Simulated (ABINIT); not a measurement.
# Bands of MgH₂ along high-symmetry lines

MgH₂ in the tetragonal space group P4₂/mnm, with a = 4.517 Å and c = 3.020 Å. These bands were calculated in ABINIT with the PBE functional (a plane-wave cutoff of 1034 eV). Dots are the computed points. Zero is the top of the valence band.

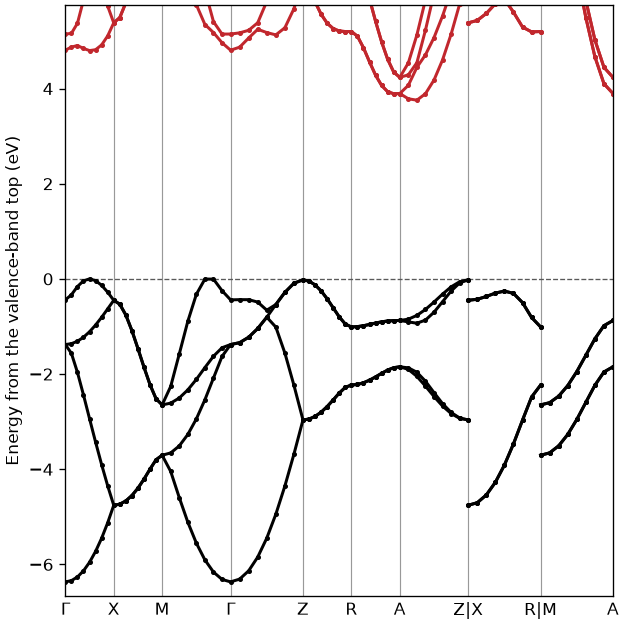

**Where on the path does the valence band peak?** Between X and Γ (about 50 % of the way from X). Another maximum, between Γ and M (about 38 % of the way from Γ), lies only 3 meV lower.

**Where does the lowest empty state lie?** Between A and Z (about 25 % of the way from A).

**Is the gap on this path direct, and how large is it?** Indirect, 3.76 eV; the smallest vertical gap is 4.52 eV.

PBE as a rule gives too small a gap, so the measured one is probably larger.

Wall times in the study that this comes from, which may hold more runs than are used here (ABINIT, PBE, MgH2, 6 atoms, cutoff 38 Ha), all on 8 MPI ranks of Arm Neoverse V1, shared host:

| run | k-mesh | wall time |
| --- | --- | --- |
| SCF | 4×4×6 | 7.6 s |
| bands | – | 9.5 s |

Each time is that of one step. Some steps read the files of earlier runs, which need not all be listed here.
